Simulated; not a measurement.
# CMo (triplet): geometry and frequencies at several levels, part 1 of 2

The task, for CMo (triplet): geometry and frequencies at several levels. Spin multiplicity 3.

Computed with an electronic-structure code (the levels named in each step, unless a step's input says otherwise).

**The experiment to reproduce.**

Liu, Meijer, Perez-Rios, Phys. Chem. Chem. Phys. 22 (2020) 24191 reports, for the gas of CMo: dipole moment 6.07 D.

The runs below are set against these values where they give the same quantity.

## Step 1: The starting structure

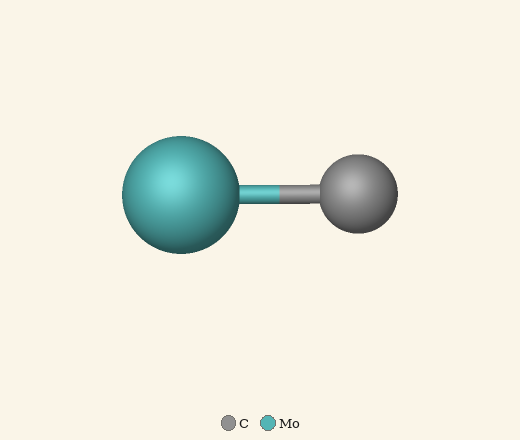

Start, viewed from a chosen angle; carbon grey, molybdenum teal.

As a file:

```xyz
2

C     0.0000    0.0000    0.0000
Mo    0.0000    0.0000    1.8658
```

## Step 2: A rough first relaxation, PBE-D4/def2-SVP

This run stands in another session on the same molecule. It ended at:

```xyz
2

C     0.0000    0.0000    0.0938
Mo    0.0000    0.0000    1.7720
```

## Step 3: Relaxation, PBE0-D4/def2-TZVPP

This run stands in another session on the same molecule. It ended at:

```xyz
2

C     0.0000    0.0000    0.1077
Mo    0.0000    0.0000    1.7581
```

## Step 4: Frequencies, PBE0-D4/def2-TZVPP

The input, input.yaml:

```yaml
crystal:
  periodic: [false, false, false]
  atoms:
    - { symbol: C, position_ang: [0.0, 0.0, 0.10766546] }
    - { symbol: Mo, position_ang: [0.0, 0.0, 1.75813454] }
magnetization:
  spin_polarized: true
  initial_magnetization: 2
basis:
  gaussian: { orbitals: def2-TZVPP }
hamiltonian:
  xc: pbe0
  dispersion: d4
phonons: {}
```

Run with:

```bash
$ dft run input.yaml --threads 2 --pin off --max-ram 5120MiB --backend cpu --events-out ev --progress --plain --runs-dir out
```

Log, cut to the lines that bear on the results:

```text
Warning: RAYON_NUM_THREADS=2 ignored (pool sized by the plan → 2); use --threads N
[...]
Functional definition: PBE0
[...]
549 factors; their error is unknown
[...]
mean field -2886.54227527 eV, -106.0784720476 hartree, gradient 9.1e-6 eV, S^2 2.317677; 3 other end points of the search recorded, 0 dependent functions left out
[...]
reference -2886.54231029 eV, -106.0784733345 hartree; 11, 9 occupied and 76, 78 virtual orbitals, 549 factors
[...]
549 factors; their error is unknown
mean field -2886.54227528 eV, -106.0784720480 hartree, gradient 1.3e-6 eV, S^2 2.317680; 0 other end points of the search recorded, 0 dependent functions left out
[...]
reference -2886.54231030 eV, -106.0784733349 hartree; 11, 9 occupied and 76, 78 virtual orbitals, 549 factors
[...]
549 factors; their error is unknown
mean field -2886.54227528 eV, -106.0784720480 hartree, gradient 1.3e-6 eV, S^2 2.317680; 0 other end points of the search recorded, 0 dependent functions left out
[...]
reference -2886.54231030 eV, -106.0784733349 hartree; 11, 9 occupied and 76, 78 virtual orbitals, 549 factors
[...]
549 factors; their error is unknown
[...]
mean field -2886.54227528 eV, -106.0784720480 hartree, gradient 1.3e-6 eV, S^2 2.317680; 0 other end points of the search recorded, 0 dependent functions left out
[...]
reference -2886.54231030 eV, -106.0784733349 hartree; 11, 9 occupied and 76, 78 virtual orbitals, 549 factors
[...]
549 factors; their error is unknown
[...]
reference -2886.54231030 eV, -106.0784733349 hartree; 11, 9 occupied and 76, 78 virtual orbitals, 549 factors
[...]
549 factors; their error is unknown
mean field -2886.54227528 eV, -106.0784720480 hartree, gradient 1.3e-6 eV, S^2 2.317680; 0 other end points of the search recorded, 0 dependent functions left out
[...]
reference -2886.54231030 eV, -106.0784733349 hartree; 11, 9 occupied and 76, 78 virtual orbitals, 549 factors
[...]
549 factors; their error is unknown
mean field -2886.54227528 eV, -106.0784720480 hartree, gradient 1.3e-6 eV, S^2 2.317680; 0 other end points of the search recorded, 0 dependent functions left out
[...]
reference -2886.54231030 eV, -106.0784733349 hartree; 11, 9 occupied and 76, 78 virtual orbitals, 549 factors
[...]
549 factors; their error is unknown
[...]
mean field -2886.54215263 eV, -106.0784675407 hartree, gradient 2.9e-6 eV, S^2 2.322259; 0 other end points of the search recorded, 0 dependent functions left out
[...]
reference -2886.54218763 eV, -106.0784688270 hartree; 11, 9 occupied and 76, 78 virtual orbitals, 549 factors
[...]
549 factors; their error is unknown
mean field -2886.54212186 eV, -106.0784664097 hartree, gradient 2.3e-6 eV, S^2 2.313165; 0 other end points of the search recorded, 0 dependent functions left out
[...]
reference -2886.54215689 eV, -106.0784676973 hartree; 11, 9 occupied and 76, 78 virtual orbitals, 549 factors
Total energy: -2886.58209079 eV, -106.0799352410 hartree
Atom 0 at     0.000000     0.000000     0.107665 Å, force     0.000000     0.000000    -0.000001 eV/Å
Atom 1 at     0.000000     0.000000     1.758135 Å, force    -0.000000    -0.000000     0.000001 eV/Å
Dipole moment:     0.000000    -0.000000     1.162187 e Å
Vibrations: 1060.65 cm⁻¹, zero-point energy 0.065752 eV
```

Run time: 38 s. Hardware: 2 threads of Intel Xeon at 2.50GHz (Skylake/Cascade Lake), shared host; peak memory 0.16 GiB.

Harmonic frequencies (cm⁻¹; negative: imaginary): 1061.

## Step 5: Relaxation, PBE-D4/def2-TZVPP

Changes to input.yaml since step 4:

```diff
@@ -11,4 +11,6 @@
 hamiltonian:
-  xc: pbe0
+  xc: pbe
   dispersion: d4
-phonons: {}
+relax:
+  f_tol: 0.002
+  max_steps: 150
```

Run with:

```bash
$ dft run input.yaml --threads 2 --pin off --max-ram 5120MiB --backend cpu --events-out ev --progress --plain --runs-dir out
```

Log, cut to the lines that bear on the results:

```text
Warning: RAYON_NUM_THREADS=2 ignored (pool sized by the plan → 2); use --threads N
[...]
Functional definition: PBE
[...]
479 factors; their error is unknown
[...]
mean field -2887.69398341 eV, -106.1207965410 hartree, gradient 3.0e-7 eV, S^2 2.266681; 7 other end points of the search recorded, 0 dependent functions left out
[...]
reference -2887.69402884 eV, -106.1207982104 hartree; 11, 9 occupied and 76, 78 virtual orbitals, 479 factors
relax step   1: F+E_penalty+E_count = -2887.74189876 eV  Δ(F+E_penalty+E_count) = +0.000e0 eV  max|allowed force component| = 9.297e-1 eV/Å  Δτ_max = 0.0000 Å  (469 SCF iters, accepted)
[...]
relax step   3: F+E_penalty+E_count = -2887.75123488 eV  Δ(F+E_penalty+E_count) = -1.300e-3 eV  max|allowed force component| = 9.416e-3 eV/Å  Δτ_max = 0.0037 Å  (57 SCF iters, accepted)
[...]
relax step   4: F+E_penalty+E_count = -2887.75123590 eV  Δ(F+E_penalty+E_count) = -1.024e-6 eV  max|allowed force component| = 5.996e-5 eV/Å  Δτ_max = 0.0001 Å  (42 SCF iters, accepted)
479 factors; their error is unknown
[...]
mean field -2887.70346598 eV, -106.1211450190 hartree, gradient 5.3e-6 eV, S^2 2.288750; 8 other end points of the search recorded, 0 dependent functions left out
[...]
reference -2887.70351124 eV, -106.1211466824 hartree; 11, 9 occupied and 76, 78 virtual orbitals, 479 factors
Total energy: -2887.75128117 eV, -106.1229021948 hartree
Atom 0 at     0.000000     0.000000     0.097452 Å, force    -0.000000     0.000000    -0.000060 eV/Å
Atom 1 at    -0.000000    -0.000000     1.768348 Å, force     0.000000    -0.000000     0.000060 eV/Å
Dipole moment:    -0.000000     0.000000     1.098565 e Å
```

It took 63 s on 2 threads of Intel Xeon at 2.50GHz (Skylake/Cascade Lake), shared host; peak memory 0.19 GiB.

The steps of the relaxation:

| step | E - E(step 1) (eV) | largest force component (eV/Å) |
| --- | --- | --- |
| 1 | 0.0000 | 0.9297 |
| 2 | -0.0080 | 0.3398 |
| 3 | -0.0093 | 0.0094 |
| 4 | -0.0093 | 0.0001 |

Step 1 is the start.

Before: Bond lengths: C1–Mo2 1.650 Å.

After: Bond lengths: C1–Mo2 1.671 Å.

## Step 6: Frequencies, PBE-D4/def2-TZVPP

The input, input.yaml:

```yaml
crystal:
  periodic: [false, false, false]
  atoms:
    - { symbol: C, position_ang: [0.0, 0.0, 0.09745179] }
    - { symbol: Mo, position_ang: [0.0, 0.0, 1.76834821] }
magnetization:
  spin_polarized: true
  initial_magnetization: 2
basis:
  gaussian: { orbitals: def2-TZVPP }
hamiltonian:
  xc: pbe
  dispersion: d4
phonons: {}
```

Run with:

```bash
$ dft run input.yaml --threads 2 --pin off --max-ram 5120MiB --backend cpu --events-out ev --progress --plain --runs-dir out
```

Log, cut to the lines that bear on the results:

```text
Warning: RAYON_NUM_THREADS=2 ignored (pool sized by the plan → 2); use --threads N
[...]
[... 1 set-up line as earlier in the session ...]
[...]
479 factors; their error is unknown
[...]
mean field -2887.70346598 eV, -106.1211450190 hartree, gradient 2.7e-7 eV, S^2 2.288750; 7 other end points of the search recorded, 0 dependent functions left out
[...]
reference -2887.70351124 eV, -106.1211466824 hartree; 11, 9 occupied and 76, 78 virtual orbitals, 479 factors
[...]
479 factors; their error is unknown
mean field -2887.70346599 eV, -106.1211450195 hartree, gradient 1.1e-6 eV, S^2 2.288752; 0 other end points of the search recorded, 0 dependent functions left out
[...]
reference -2887.70351126 eV, -106.1211466829 hartree; 11, 9 occupied and 76, 78 virtual orbitals, 479 factors
[...]
479 factors; their error is unknown
[...]
reference -2887.70351126 eV, -106.1211466829 hartree; 11, 9 occupied and 76, 78 virtual orbitals, 479 factors
[...]
479 factors; their error is unknown
mean field -2887.70334906 eV, -106.1211407223 hartree, gradient 1.9e-6 eV, S^2 2.291530; 0 other end points of the search recorded, 0 dependent functions left out
[...]
reference -2887.70339430 eV, -106.1211423850 hartree; 11, 9 occupied and 76, 78 virtual orbitals, 479 factors
[...]
479 factors; their error is unknown
mean field -2887.70331252 eV, -106.1211393796 hartree, gradient 2.1e-6 eV, S^2 2.285988; 0 other end points of the search recorded, 0 dependent functions left out
[...]
reference -2887.70335781 eV, -106.1211410438 hartree; 11, 9 occupied and 76, 78 virtual orbitals, 479 factors
Total energy: -2887.75128117 eV, -106.1229021948 hartree
Atom 0 at     0.000000     0.000000     0.097452 Å, force    -0.000000     0.000000    -0.000061 eV/Å
Atom 1 at     0.000000     0.000000     1.768348 Å, force     0.000000    -0.000000     0.000061 eV/Å
Dipole moment:    -0.000000    -0.000000     1.098564 e Å
Vibrations: 1049.68 cm⁻¹, zero-point energy 0.065072 eV
```

Wall time 43 s (2 threads of Intel Xeon at 2.50GHz (Skylake/Cascade Lake), shared host); peak memory 0.19 GiB.

Harmonic frequencies (cm⁻¹; negative: imaginary): 1050.

## Step 7: Relaxation, r2SCAN-D4/def2-TZVPP

The input, input.yaml:

```yaml
crystal:
  periodic: [false, false, false]
  atoms:
    - { symbol: C, position_ang: [0.0, 0.0, 0.10766546] }
    - { symbol: Mo, position_ang: [0.0, 0.0, 1.75813454] }
magnetization:
  spin_polarized: true
  initial_magnetization: 2
basis:
  gaussian: { orbitals: def2-TZVPP }
hamiltonian:
  xc: r2scan
  dispersion: d4
relax:
  f_tol: 0.002
  max_steps: 150
```

Run with:

```bash
$ dft run input.yaml --threads 2 --pin off --max-ram 5120MiB --backend cpu --events-out ev --progress --plain --runs-dir out
```

Log, cut to the lines that bear on the results:

```text
Warning: RAYON_NUM_THREADS=2 ignored (pool sized by the plan → 2); use --threads N
[...]
Functional definition: r2SCAN
[...]
479 factors; their error is unknown
[...]
mean field -2888.45347971 eV, -106.1487075151 hartree, gradient 6.5e-7 eV, S^2 2.479225; 9 other end points of the search recorded, 0 dependent functions left out
[...]
reference -2888.45350159 eV, -106.1487083194 hartree; 11, 9 occupied and 76, 78 virtual orbitals, 479 factors
relax step   1: F+E_penalty+E_count = -2888.46233156 eV  Δ(F+E_penalty+E_count) = +0.000e0 eV  max|allowed force component| = 8.544e-1 eV/Å  Δτ_max = 0.0000 Å  (383 SCF iters, accepted)
[...]
relax step   4: F+E_penalty+E_count = -2888.47065456 eV  Δ(F+E_penalty+E_count) = -1.648e-6 eV  max|allowed force component| = 4.174e-3 eV/Å  Δτ_max = 0.0002 Å  (51 SCF iters, accepted)
[...]
relax step   5: F+E_penalty+E_count = -2888.47065477 eV  Δ(F+E_penalty+E_count) = -2.148e-7 eV  max|allowed force component| = 1.484e-6 eV/Å  Δτ_max = 0.0001 Å  (53 SCF iters, accepted)
479 factors; their error is unknown
[...]
mean field -2888.46182786 eV, -106.1490143043 hartree, gradient 6.3e-6 eV, S^2 2.519806; 14 other end points of the search recorded, 0 dependent functions left out
[...]
reference -2888.46184982 eV, -106.1490151110 hartree; 11, 9 occupied and 76, 78 virtual orbitals, 479 factors
Total energy: -2888.47067673 eV, -106.1493394939 hartree
Atom 0 at     0.000000    -0.000000     0.097732 Å, force    -0.000000     0.000000    -0.000001 eV/Å
Atom 1 at    -0.000000     0.000000     1.768068 Å, force     0.000000    -0.000000     0.000001 eV/Å
Dipole moment:    -0.000000     0.000000     1.098125 e Å
```

It took 99 s on 2 threads of Intel Xeon at 2.50GHz (Skylake/Cascade Lake), shared host; peak memory 0.24 GiB.

The steps of the relaxation:

```csv
step,energy from step 1 (eV),largest force component (eV/Å)
1,0.0000,0.8544
2,-0.0069,0.3397
3,-0.0083,0.0123
4,-0.0083,0.0042
5,-0.0083,0.0000
```

Step 1 is the start.

Before: Bond lengths: C1–Mo2 1.650 Å.

After: Bond lengths: C1–Mo2 1.670 Å.

(Continued in part 2 of 2.)
